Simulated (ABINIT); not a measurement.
# AgBr (Bromargyrite): G0W0 with and without spin-orbit coupling

Aim: spinor G0W0 for AgBr (Bromargyrite) beside the scalar-relativistic result.

Calculated with ABINIT 10.8.3; PBE and many-body steps on it, plane waves.

### 1. Set-up

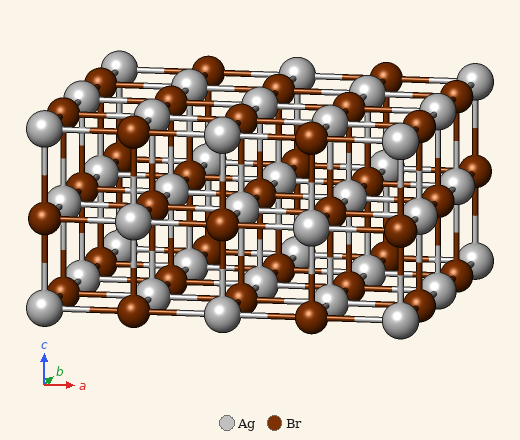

Start, viewed slightly off an axis; silver light grey, bromine brown. 2×2×1 cells are drawn. This picture shows the conventional cell, with its axes. Some periodic images of atoms are drawn too.

As a file:

```cif
data_structure
_symmetry_space_group_name_H-M 'Fm-3m'
_symmetry_Int_Tables_number 225
_cell_length_a 5.7745
_cell_length_b 5.7745
_cell_length_c 5.7745
_cell_angle_alpha 90.000
_cell_angle_beta 90.000
_cell_angle_gamma 90.000
_cell_volume 192.55
loop_
_atom_site_label
_atom_site_type_symbol
_atom_site_symmetry_multiplicity
_atom_site_Wyckoff_symbol
_atom_site_fract_x
_atom_site_fract_y
_atom_site_fract_z
_atom_site_occupancy
Ag1 Ag 4 a 0.00000 0.00000 0.00000 1
Br1 Br 4 b 0.50000 0.00000 0.00000 1
```

The cell and positions come from the Crystallography Open Database and are kept as given unless a step says otherwise.

### 2. Empty states on the mesh, 4×4×4 mesh, 114 bands

This step: ABINIT 10.8.3; DFT, PBE, plane waves, norm-conserving pseudopotentials.

The sums over transitions need many empty states on a uniform mesh; this step solves for them.

Contents of run.abi:

```
acell 3*1.0 Angstrom
rprim 
  0.000000000000 2.887250000000 2.887250000000
  2.887250000000 0.000000000000 2.887250000000
  2.887250000000 2.887250000000 0.000000000000
ntypat 2
znucl 47 35
natom 2
typat 1 2
xred 
  0.000000000000 0.000000000000 0.000000000000
  0.500000000000 0.500000000000 0.500000000000
pp_dirpath "pseudos"
pseudos "Ag.upf, Br.upf"
ecut 37
ngkpt 4 4 4
nshiftk 1
shiftk 0 0 0
kptopt 1
chksymbreak 0
irdden 1
istwfk *1
nband 114
prtvol 0
optdriver 6
gwr_task "HDIAGO"
paral_kgb 0
occopt 1
indata_prefix "in"
outdata_prefix "out"
tmpdata_prefix "tmp"
```

On the command line:

```sh
> OMP_NUM_THREADS=1 mpirun -n 8 abinit run.abi > log
```

The log of the run:

```text
.Version 10.8.3 of ABINIT. v10.8.2 released Aug 2026.

 Symmetries : space group Fm -3 m (#225); Bravais cF (face-center cubic)
[... echo of the input left out ...]
== DATASET  1 ==================================================================
-   mpi_nproc: 8, omp_nthreads: 1 (-1 if OMP is not activated)

--- !DatasetInfo
iteration_state: {dtset: 1, }
dimensions: {natom: 2, nkpt: 8, mband: 114, nsppol: 1, nspinor: 1, nspden: 1, mpw: 3512, }
cutoff_energies: {ecut:  37.0, pawecutdg:  -1.0, }
[...]
Indirect band gap semiconductor
 Fundamental gap:     0.676 (eV)
   VBM:     4.662 (eV) at k: [ 5.0000E-01,  0.0000E+00,  0.0000E+00]
   CBM:     5.338 (eV) at k: [ 0.0000E+00,  0.0000E+00,  0.0000E+00]
 Direct gap:         2.544 (eV) at k: [ 0.0000E+00,  0.0000E+00,  0.0000E+00]

== END DATASET(S) ==============================================================
================================================================================

 -outvars: echo values of variables after computation  --------
           etotal      0.0000000000E+00
            nband         114
             nkpt           8
          spgroup         225
 [... the other variables as echoed above ...]

 Calculation completed.
```

Elapsed: 43 s, on 8 MPI ranks of Arm Neoverse V1, shared host; peak memory 5.7 GiB; 5.7 min of CPU time.

Numbers from this step:

```
gap                                                           : 0.6764 eV
k of the valence top                                          : 0.5, 0, 0
k of the conduction bottom                                    : 0, 0, 0
least direct gap                                              : 2.544 eV
k points computed                                             : 8
lowest point of the top converged band, above the valence top : 80.8682 eV
```

On this mesh the gap is 0.676 eV.

The density comes from a self-consistent run that is not shown.

### 3. Screening, 4×4×4 mesh, 106 bands, screening to 149.7 eV

The RPA dielectric matrix is built and inverted for each q.

This step: RPA screening on PBE, plane waves, norm-conserving pseudopotentials.

run.abi, as its differences from that of step 2:

```diff
@@ -20,10 +20,11 @@
 chksymbreak 0
-irdden 1
 istwfk *1
-nband 114
-prtvol 0
-optdriver 6
-gwr_task "HDIAGO"
-paral_kgb 0
 occopt 1
+irdwfk 1
+optdriver 3
+nband 106
+ecuteps 5.5
+inclvkb 0
+awtr 1
+symchi 1
 indata_prefix "in"
```

The log of the run:

```text
.Version 10.8.3 of ABINIT. v10.8.2 released Aug 2026.

 Symmetries : space group Fm -3 m (#225); Bravais cF (face-center cubic)
[... echo of the input left out ...]
== DATASET  1 ==================================================================
-   mpi_nproc: 8, omp_nthreads: 1 (-1 if OMP is not activated)

--- !DatasetInfo
iteration_state: {dtset: 1, }
dimensions: {natom: 2, nkpt: 8, mband: 106, nsppol: 1, nspinor: 1, nspden: 1, mpw: 3512, }
cutoff_energies: {ecut:  37.0, pawecutdg:  -1.0, }
electrons: {nelect:   2.60000000E+01, charge:   0.00000000E+00, occopt:   1.00000000E+00, tsmear:   1.00000000E-02, }

 SCREENING: Calculation of the susceptibility and dielectric matrices

 Based on a program developped by R.W. Godby, V. Olevano, G. Onida, and L. Reining.
 Incorporated in ABINIT by V. Olevano, G.-M. Rignanese, and M. Torrent.
.Using double precision arithmetic ; gwpc =  8

[... cell and pseudopotentials left out ...]
--------------------------------------------------------------------------------

 ==== K-mesh for the wavefunctions ====
 Number of points in the irreducible wedge :     8
[... list of points left out ...]
 Together with 48 symmetry operations and time-reversal symmetry
 yields    64 points in the full Brillouin Zone.

 ==== Q-mesh for the screening function ====
 Number of points in the irreducible wedge :     8
[... list of points left out ...]
 Together with 48 symmetry operations and time-reversal symmetry
 yields    64 points in the full Brillouin Zone.

 setmesh: FFT mesh size selected  =    30x   30x   30
          total number of points  =        27000

 vcoul_init : cutoff-mode = AUXILIARY_FUNCTION
 q-points for optical limit:   1
     1)      0.000010    0.000020    0.000030

- screening: taking advantage of time-reversal symmetry
- Maximum band index for partially occupied states nbvw = 13
- Remaining bands to be divided among processors   nbcw = 93
- Number of bands treated by each node ~11

 Number of electrons calculated from density =   26.0000; Expected =   26.0000
 average of density, n =  0.080038
 r_s =    1.4395
 omega_plasma =   27.2899 [eV]

 calculating chi0 at frequencies [eV] :
  1    0.000000E+00    0.000000E+00
  2    0.000000E+00    2.728993E+01

--------------------------------------------------------------------------------
  q-point number  1        q = ( 0.000000, 0.000000, 0.000000) [r.l.u.]
--------------------------------------------------------------------------------
[... chi0 elements left out ...]
 For q-point:  0.000010 0.000020 0.000030
  dielectric constant =   6.7002
  dielectric constant without local fields =   7.2355

  Average fulfillment of the sum rule on Im[epsilon] for q-point    1 :     67.55  [%]
[... wings left out ...]
  q-point number  2        q = ( 0.250000, 0.000000, 0.000000) [r.l.u.]
--------------------------------------------------------------------------------
[... chi0 elements left out ...]
  Average fulfillment of the sum rule on Im[epsilon] for q-point    2 :     80.49  [%]

 [... 6 further q-points ...]
```

Elapsed: 17 s, on 8 MPI ranks; peak memory 1.4 GiB.

This step gave:

```yaml
eps_infinity_with_local_fields_on_this_mesh_along_the_program_s_q_direction: 6.700
the_same_without_local_fields: 7.236
plasma_frequency: 27.29 eV
plane_waves_in_the_screening_matrix: 181
```

Local fields lower ε∞ by 7 %. On a Γ-centred mesh this coarse the value itself is usually too large, while a short band sum pulls it down.

### 4. Scalar-relativistic

The self-energy is evaluated for the states that the input lists, and the levels follow from it, in one-shot runs by the linearised quasiparticle equation.

This step: G0W0 on PBE, plane waves, norm-conserving pseudopotentials.

run.abi, as its differences from that of step 3:

```diff
@@ -23,8 +23,17 @@
 irdwfk 1
-optdriver 3
+optdriver 4
 nband 106
+gwcalctyp 0
+ecutsigx 37
+symsigma 1
+nkptgw 2
+kptgw 
+  0.5000000000 0.0000000000 0.0000000000
+  0.0000000000 0.0000000000 0.0000000000
+bdgw 
+  12 15
+  11 17
 ecuteps 5.5
-inclvkb 0
-awtr 1
-symchi 1
+irdscr 1
+ppmodel 1
 indata_prefix "in"
```

The log of the run:

```text
.Version 10.8.3 of ABINIT. v10.8.2 released Aug 2026.

 Symmetries : space group Fm -3 m (#225); Bravais cF (face-center cubic)
[... echo of the input left out ...]
== DATASET  1 ==================================================================
-   mpi_nproc: 8, omp_nthreads: 1 (-1 if OMP is not activated)

--- !DatasetInfo
iteration_state: {dtset: 1, }
dimensions: {natom: 2, nkpt: 8, mband: 106, nsppol: 1, nspinor: 1, nspden: 1, mpw: 3512, }
cutoff_energies: {ecut:  37.0, pawecutdg:  -1.0, }
electrons: {nelect:   2.60000000E+01, charge:   0.00000000E+00, occopt:   1.00000000E+00, tsmear:   1.00000000E-02, }

 SIGMA: Calculation of the GW corrections

 Based on a program developped by R.W. Godby, V. Olevano, G. Onida, and L. Reining.
 Incorporated in ABINIT by V. Olevano, G.-M. Rignanese, and M. Torrent.
.Using double precision arithmetic ; gwpc =  8

[... cell and pseudopotentials left out ...]
--------------------------------------------------------------------------------

 ==== K-mesh for the wavefunctions ====
 Number of points in the irreducible wedge :     8
[... list of points left out ...]
 Together with 48 symmetry operations and time-reversal symmetry
 yields    64 points in the full Brillouin Zone.

 ==== Q-mesh for screening function ====
 Number of points in the irreducible wedge :     8
[... list of points left out ...]
 Together with 48 symmetry operations and time-reversal symmetry
 yields    64 points in the full Brillouin Zone.

 vcoul_init : cutoff-mode = AUXILIARY_FUNCTION
 q-points for optical limit:   1
     1)      0.000010    0.000020    0.000030
 setmesh: FFT mesh size selected  =    45x   45x   45
          total number of points  =        91125

 Number of electrons calculated from density =   26.0000; Expected =   26.0000
 average of density, n =  0.080038
 r_s =    1.4395
 omega_plasma =   27.2899 [eV]

 === KS Band Gaps ===
  >>>> For spin  1
   Minimum direct gap =   2.5442 [eV], located at k-point      :   0.0000  0.0000  0.0000
   Fundamental gap    =   0.6764 [eV], Top of valence bands at :   0.5000  0.0000  0.0000
                                       Bottom of conduction at :   0.0000  0.0000  0.0000
 SIGMA fundamental parameters:
 PLASMON POLE MODEL  1
 number of plane-waves for SigmaX                 3479
 number of plane-waves for SigmaC and W            181
 number of plane-waves for wavefunctions          3479
 number of bands                                   106
 number of independent spin polarizations            1
 number of spinorial components                      1
 number of k-points in IBZ                           8
 number of q-points in IBZ                           8
 number of symmetry operations                      48
 number of k-points in BZ                           64
 number of q-points in BZ                           64
 number of frequencies for dSigma/dE                 9
 frequency step for dSigma/dE [eV]                0.25
 number of omega for Sigma on real axis              0
 max omega for Sigma on real axis  [eV]           0.00
 zcut for avoiding poles [eV]                     0.10

 EPSILON^-1 parameters (SCR file):
 dimension of the eps^-1 matrix on file            181
 dimension of the eps^-1 matrix used               181
 number of plane-waves for wavefunctions          3479
 number of bands                                   106
 number of q-points in IBZ                           8
 number of frequencies                               2
 number of real frequencies                          1
 number of imag frequencies                          1

 matrix elements of self-energy operator (all in [eV])

 Perturbative Calculation

--- !SelfEnergy_ee
iteration_state: {dtset: 1, }
kpoint     : [   0.500,    0.000,    0.000, ]
spin       : 1
KS_gap     :    3.789
QP_gap     :    4.537
Delta_QP_KS:    0.748
data: !SigmaeeData |
     Band     E0 <VxcDFT>   SigX SigC(E0)      Z dSigC/dE  Sig(E)    E-E0       E
       12   4.662 -19.756 -24.013   3.484   0.798  -0.254 -20.373  -0.616   4.046
       13   4.662 -19.756 -24.013   3.484   0.798  -0.254 -20.373  -0.616   4.046
       14   8.451  -8.729  -4.696  -3.875   0.832  -0.202  -8.598   0.131   8.583
       15  11.151 -13.263  -7.266  -4.967   0.799  -0.252 -12.440   0.823  11.974

--- !SelfEnergy_ee
iteration_state: {dtset: 1, }
kpoint     : [   0.000,    0.000,    0.000, ]
spin       : 1
KS_gap     :    2.544
QP_gap     :    3.661
Delta_QP_KS:    1.116
data: !SigmaeeData |
     Band     E0 <VxcDFT>   SigX SigC(E0)      Z dSigC/dE  Sig(E)    E-E0       E
       11   2.794 -13.189 -16.662   2.461   0.797  -0.254 -13.995  -0.807   1.988
       12   2.794 -13.189 -16.662   2.461   0.797  -0.254 -13.995  -0.807   1.988
       13   2.794 -13.189 -16.662   2.461   0.797  -0.254 -13.995  -0.807   1.988
       14   5.338 -10.519  -6.429  -3.715   0.826  -0.211 -10.209   0.310   5.648
       15  14.594 -11.297  -6.448  -4.276   0.819  -0.221 -10.828   0.470  15.064
       16  14.594 -11.297  -6.448  -4.276   0.819  -0.221 -10.828   0.470  15.064
       17  14.594 -11.297  -6.448  -4.276   0.819  -0.221 -10.828   0.470  15.064

== END DATASET(S) ==============================================================
================================================================================

 -outvars: echo values of variables after computation  --------
           etotal      0.0000000000E+00
            nband         106
             nkpt           8
          spgroup         225
 [... the other variables as echoed above ...]

 Calculation completed.
```

Elapsed: 6 s, on 8 MPI ranks; peak memory 1.3 GiB.

This step gave:

```
G0W0 gap on the points computed              : 1.602 eV
starting gap on the mesh                     : 0.6764 eV
k of the valence top                         : 0.5, 0, 0
k of the conduction bottom                   : 0, 0, 0
Z at the valence top                         : 0.798
Z at the conduction bottom                   : 0.826
least direct G0W0 gap on the computed points : 3.660 eV
```

The gap on the mesh goes from 0.68 eV to 1.60 eV, a correction of +0.93 eV.

### 5. Empty states on the mesh, 4×4×4 mesh, 220 bands

This step: DFT, PBE with spin-orbit coupling, plane waves, norm-conserving pseudopotentials.

run.abi, as its differences from that of step 4:

```diff
@@ -15,2 +15,3 @@
 ecut 37
+nspinor 2
 ngkpt 4 4 4
@@ -20,20 +21,10 @@
 chksymbreak 0
+irdden 1
 istwfk *1
+nband 220
+prtvol 0
+optdriver 6
+gwr_task "HDIAGO"
+paral_kgb 0
 occopt 1
-irdwfk 1
-optdriver 4
-nband 106
-gwcalctyp 0
-ecutsigx 37
-symsigma 1
-nkptgw 2
-kptgw 
-  0.5000000000 0.0000000000 0.0000000000
-  0.0000000000 0.0000000000 0.0000000000
-bdgw 
-  12 15
-  11 17
-ecuteps 5.5
-irdscr 1
-ppmodel 1
 indata_prefix "in"
```

The log of the run:

```text
[banner, memory and clock lines left out]
.Version 10.8.3 of ABINIT. v10.8.2 released Aug 2026.

 Symmetries : space group Fm -3 m (#225); Bravais cF (face-center cubic)
[... echo of the input left out ...]
== DATASET  1 ==================================================================
-   mpi_nproc: 8, omp_nthreads: 1 (-1 if OMP is not activated)

--- !DatasetInfo
iteration_state: {dtset: 1, }
dimensions: {natom: 2, nkpt: 8, mband: 220, nsppol: 1, nspinor: 2, nspden: 1, mpw: 3512, }
cutoff_energies: {ecut:  37.0, pawecutdg:  -1.0, }
[...]
Integrated=    2.6000E+01

 === KS gaps after direct diagonalization ===
 Indirect band gap semiconductor
 Fundamental gap:     0.591 (eV)
   VBM:     4.753 (eV) at k: [ 5.0000E-01,  0.0000E+00,  0.0000E+00]
   CBM:     5.344 (eV) at k: [ 0.0000E+00,  0.0000E+00,  0.0000E+00]
 Direct gap:         2.367 (eV) at k: [ 0.0000E+00,  0.0000E+00,  0.0000E+00]

== END DATASET(S) ==============================================================

 -outvars: echo values of variables after computation  --------
           etotal      0.0000000000E+00
            nband         220
             nkpt           8
          spgroup         225
 [... the other variables as echoed above ...]

 Calculation completed.
```

The job ended after 4.9 min (8 MPI ranks; peak memory 21 GiB).

Numbers from this step:

```
gap                                                           : 0.5912 eV
k of the valence top                                          : 0.5, 0, 0
k of the conduction bottom                                    : 0, 0, 0
least direct gap                                              : 2.367 eV
k points computed                                             : 8
lowest point of the top converged band, above the valence top : 80.7771 eV
```

On this mesh the gap is 0.591 eV.

The density comes from a self-consistent run that is not shown, made with spin-orbit coupling and fully relativistic files.

### 6. Screening, 4×4×4 mesh, 212 bands, screening to 149.7 eV

This step: RPA screening on PBE with spin-orbit coupling, plane waves, norm-conserving pseudopotentials.

run.abi, as its differences from that of step 5:

```diff
@@ -21,10 +21,11 @@
 chksymbreak 0
-irdden 1
 istwfk *1
-nband 220
-prtvol 0
-optdriver 6
-gwr_task "HDIAGO"
-paral_kgb 0
 occopt 1
+irdwfk 1
+optdriver 3
+nband 212
+ecuteps 5.5
+inclvkb 0
+awtr 1
+symchi 1
 indata_prefix "in"
```

The log of the run:

```text
.Version 10.8.3 of ABINIT. v10.8.2 released Aug 2026.

 Symmetries : space group Fm -3 m (#225); Bravais cF (face-center cubic)
[... echo of the input left out ...]
== DATASET  1 ==================================================================
-   mpi_nproc: 8, omp_nthreads: 1 (-1 if OMP is not activated)

--- !DatasetInfo
iteration_state: {dtset: 1, }
dimensions: {natom: 2, nkpt: 8, mband: 212, nsppol: 1, nspinor: 2, nspden: 1, mpw: 3512, }
cutoff_energies: {ecut:  37.0, pawecutdg:  -1.0, }
electrons: {nelect:   2.60000000E+01, charge:   0.00000000E+00, occopt:   1.00000000E+00, tsmear:   1.00000000E-02, }

 SCREENING: Calculation of the susceptibility and dielectric matrices

 Based on a program developped by R.W. Godby, V. Olevano, G. Onida, and L. Reining.
 Incorporated in ABINIT by V. Olevano, G.-M. Rignanese, and M. Torrent.
.Using double precision arithmetic ; gwpc =  8

[... cell and pseudopotentials left out ...]
--------------------------------------------------------------------------------

 ==== K-mesh for the wavefunctions ====
 Number of points in the irreducible wedge :     8
[... list of points left out ...]
 Together with 48 symmetry operations and time-reversal symmetry
 yields    64 points in the full Brillouin Zone.

 ==== Q-mesh for the screening function ====
 Number of points in the irreducible wedge :     8
[... list of points left out ...]
 Together with 48 symmetry operations and time-reversal symmetry
 yields    64 points in the full Brillouin Zone.

 setmesh: FFT mesh size selected  =    30x   30x   30
          total number of points  =        27000

 vcoul_init : cutoff-mode = AUXILIARY_FUNCTION
 q-points for optical limit:   1
     1)      0.000010    0.000020    0.000030

- screening: taking advantage of time-reversal symmetry
- Maximum band index for partially occupied states nbvw = 26
- Remaining bands to be divided among processors   nbcw = 186
- Number of bands treated by each node ~23

 Number of electrons calculated from density =   26.0000; Expected =   26.0000
 average of density, n =  0.080038
 r_s =    1.4395
 omega_plasma =   27.2899 [eV]

 calculating chi0 at frequencies [eV] :
  1    0.000000E+00    0.000000E+00
  2    0.000000E+00    2.728993E+01

--------------------------------------------------------------------------------
  q-point number  1        q = ( 0.000000, 0.000000, 0.000000) [r.l.u.]
--------------------------------------------------------------------------------
[... chi0 elements left out ...]
 For q-point:  0.000010 0.000020 0.000030
  dielectric constant =   6.7605
  dielectric constant without local fields =   7.2960

  Average fulfillment of the sum rule on Im[epsilon] for q-point    1 :     67.59  [%]
[... wings left out ...]
  q-point number  2        q = ( 0.250000, 0.000000, 0.000000) [r.l.u.]
--------------------------------------------------------------------------------
[... chi0 elements left out ...]
  Average fulfillment of the sum rule on Im[epsilon] for q-point    2 :     80.79  [%]

 [... 6 further q-points ...]
```

It took 2.6 min on 8 MPI ranks; peak memory 3.6 GiB; 21 min of CPU time.

This step gave:

```yaml
eps_infinity_with_local_fields_on_this_mesh_along_the_program_s_q_direction: 6.761
the_same_without_local_fields: 7.296
plasma_frequency: 27.29 eV
plane_waves_in_the_screening_matrix: 181
```

(Continued in part 2 of 2.)

[Paths, hosts, dates, memory and timing lines, banners, echoed tables and standing remarks are left out of the program output.]

[Logs are printed without paths, hosts, clocks, repeated set-up lines and the standing remarks that a program may print on its own settings, such as how far it seeks lower states.]

[Runs of the session that timed out or met a known fault of the program may be left out.]

[Hosts, paths, dates, database ids (printed as entryN), source tags and the programs' standing remarks are cut or masked in the printed files.]

[G0W0 gaps are taken among the corrected bands and points alone; a level outside them can change the order at an edge.]

[Where the unnamed code stands beside ABINIT at settings called matched, ABINIT's density can come from a denser mesh and the files from another edition; pairs whose starting gaps differed by over 0.03 eV were left out, so agreement reads better than it is.]
